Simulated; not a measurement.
# Run report: C$_{3}$H$_{5}$O (charge +1), single-point calculation

The run: single-point calculation of C$_{3}$H$_{5}$O, charge +1. Method and program: RHF-CCSD(T), frozen core/def2-TZVPP.

The geometry comes from this level: PBE0-D4/def2-TZVP.

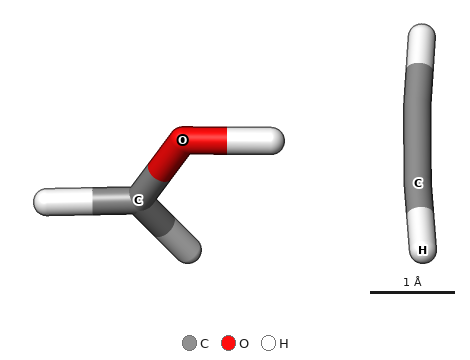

Figure 1. The structure as given in the input (stick view, seen at a tilt).

### Input
```yaml
crystal:
  periodic: [false, false, false]
  atoms:
    - {symbol: C, position_ang: [-0.786092, 0.646790, 1.465166]}
    - {symbol: C, position_ang: [0.214847, -0.607729, -1.701127]}
    - {symbol: C, position_ang: [1.292630, -0.345249, -1.235982]}
    - {symbol: O, position_ang: [-0.364960, -0.453818, 1.110310]}
    - {symbol: H, position_ang: [-0.715474, 1.519991, 0.808874]}
    - {symbol: H, position_ang: [-1.231892, 0.716097, 2.459018]}
    - {symbol: H, position_ang: [0.057492, -0.480307, 0.146429]}
    - {symbol: H, position_ang: [2.276841, -0.129150, -0.874267]}
    - {symbol: H, position_ang: [-0.716202, -0.858331, -2.166484]}
basis:
  gaussian: {orbitals: def2-TZVPP}
total_charge: 1
correlation: {method: ccsd_t}
```

Run as:
```bash
dft run in.yaml --threads 2 --pin off --events-out ev --progress --plain --max-ram 4352MiB
```

### Output
```
Functional definition: HF
  name "HF"
  cite "Fock, Z. Phys. 61, 126 (1930) doi:10.1007/BF01340294"
  parent pbe
  exchange = exact_x
  correlation = 0
1163 factors; integrals over basis functions are off by at most 1.0e-3 eV
mean field evaluation 1: about -5195.0686 eV, gradient 4.8e1 eV
mean field evaluation 2: about -5195.0770 eV, gradient 4.8e1 eV
mean field evaluation 4: about -5199.5788 eV, gradient 4.9e0 eV
mean field evaluation 8: about -5199.6332 eV, gradient 7.4e-5 eV
mean field evaluation 16: about -5199.6255 eV, gradient 1.2e-1 eV
mean field -5199.63317209 eV, -191.0829946363 hartree, gradient 2.2e-6 eV, S^2 0.000000; 0 other end points of the search recorded, 0 dependent functions left out
4 core orbitals not correlated: weight in the atoms' cores, before any rotation towards them, 1.000 or more for the frozen orbitals, at most 0.000 for the correlated occupied ones
reference -5199.63317209 eV, -191.0829946363 hartree; 11, 11 occupied and 179, 179 virtual orbitals, 1163 factors
second order -18.99982846 eV of doubles, -0.00000000 eV of singles
cycle   1  -19.02240697 eV  change   -2.3e-2 eV  update   1.1e-1
cycle   2  -19.55971164 eV  change   -5.4e-1 eV  update   3.3e-2
cycle   3  -19.70128919 eV  change   -1.4e-1 eV  update   1.9e-2
cycle   4  -19.68858587 eV  change    1.3e-2 eV  update   5.4e-3
cycle   5  -19.69216286 eV  change   -3.6e-3 eV  update   2.5e-3
cycle   6  -19.69264772 eV  change   -4.8e-4 eV  update   5.3e-4
cycle   7  -19.69225813 eV  change    3.9e-4 eV  update   1.9e-4
cycle   8  -19.69217293 eV  change    8.5e-5 eV  update   8.1e-5
cycle   9  -19.69216984 eV  change    3.1e-6 eV  update   3.1e-5
cycle  10  -19.69215039 eV  change    1.9e-5 eV  update   9.4e-6
```

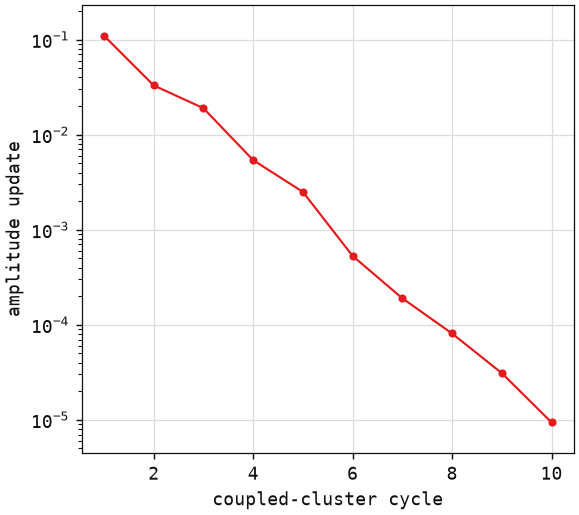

Figure 2. Convergence of the coupled-cluster equations: amplitude update against the coupled-cluster cycle. The residual falls at every step.

```
perturbative correction -0.87983120 eV, -0.0323332003 hartree
Total energy: -5220.20515368 eV, -191.8390010154 hartree
```

### Results in brief

| quantity | value |
| --- | --- |
| outcome | converged |
| total energy | −5220.2052 eV |
| mean-field energy | −5199.6332 eV |
| CCSD correlation | −19.6922 eV |
| (T) correction | −0.8798 eV |
| T1 diagnostic | 0.016 |
| SCF solution under orbital rotations | stable |
| hardware | 2 threads of Arm Neoverse V2, 23 GiB of memory available, shared host |
| wall time | 49 s (CPU time 96 s) |
| peak memory | 2.3 GiB |
